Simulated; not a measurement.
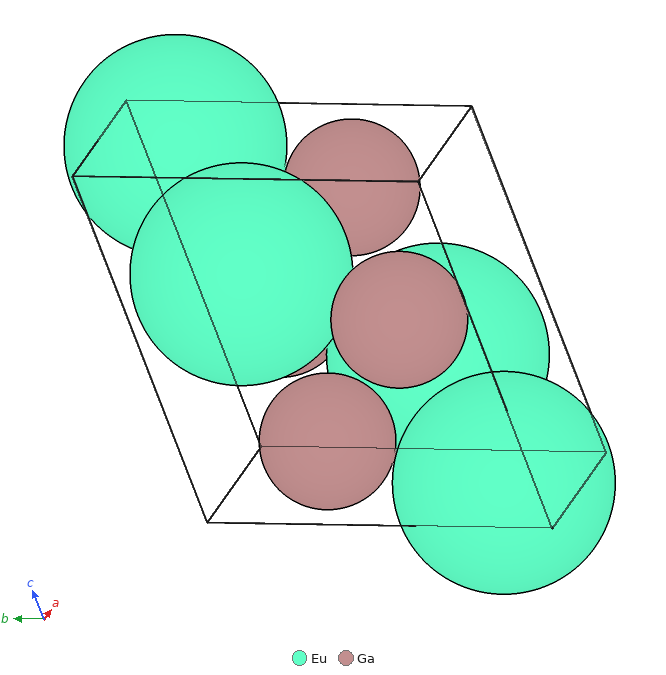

Space-filling drawing of the structure, looking from a general direction. Thin lines show the conventional unit cell, with boundary atoms drawn in all their periodic places. Cell: a = 5.898 Å, b = 6.314 Å, c = 6.568 Å, α = 68.00°, β = 78.96°, γ = 84.51°.

Characterise what is shown.

The structure is one of EuGa. It belongs to space group P-1 (No. 2) and has a primitive triclinic lattice. Atoms per cell: 8 (4 Eu, 4 Ga).

Provenance: a structure as deposited in the Crystallography Open Database. Earlier steps of the study, as a rule a relaxation of our own, may have changed the cell and positions, so they can lie some per cent off the listed ones. It was run through an electronic-structure code as a DFT input.

At this level of theory the run's own cell isn't at rest (stretched, at -4 GPa), so its distances can differ from those at equilibrium, the more so the softer the solid.

Run time: the PBEsol single point behind this (8 atoms in its input) took 42 s of wall time on 8 threads of Arm Neoverse V1, with a peak memory of 1.8 GiB. The host was shared, and the program was a development build.
